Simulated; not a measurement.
# BaC₂: electron bands

BaC₂, trigonal, space group R3̄m (No. 166), with a = 5.083 Å and c = 7.362 Å. These bands were computed with r²SCAN (a plane-wave cutoff of 500 eV and 9 × 9 × 9 k-points). Dots are the computed points. Zero is the top of the valence band.

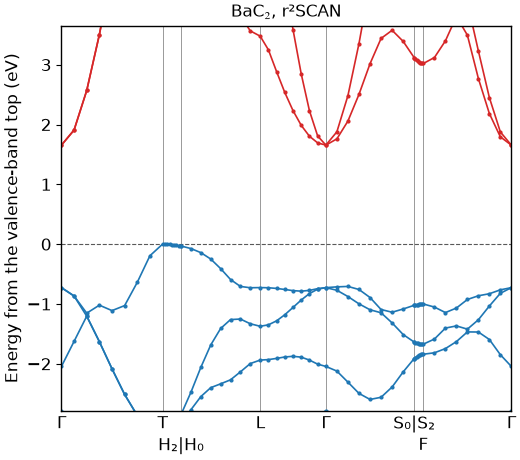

On the lines shown, the highest filled state is at T, the lowest empty one at Γ. That makes an indirect gap of 1.66 eV. Vertical transitions start at 2.38 eV, at Γ. The run leaves out spin–orbit coupling, which splits some of these bands by up to a few tenths of an eV. The run says nothing on whether this crystal structure is the stable one.

| point | highest filled (eV) | lowest empty (eV) | difference (eV) |
| --- | --- | --- | --- |
| Γ | −0.73 | 1.66 | 2.38 |
| T | 0.00 | 7.24 | 7.24 |
| H₂ | −0.03 | 6.18 | 6.21 |
| H₀ | −0.03 | 6.18 | 6.21 |
| L | −0.73 | 3.48 | 4.20 |
| S₀ | −1.02 | 3.12 | 4.14 |
| S₂ | −1.02 | 3.12 | 4.14 |
| F | −1.00 | 3.02 | 4.02 |

Some of these levels lie outside the frame of the plot.

Measured cost of the runs behind these results (r2SCAN, BaC2, 3 atoms, k-mesh 9×9×9, cutoff 500 eV), all on 2 threads of Arm Neoverse V2, shared host:

| run | dense mesh | wall time |
| --- | --- | --- |
| SCF | – | 5.9 s |
| SCF, dense-mesh levels and bands, from a saved state | 18×18×18 | 22 s |
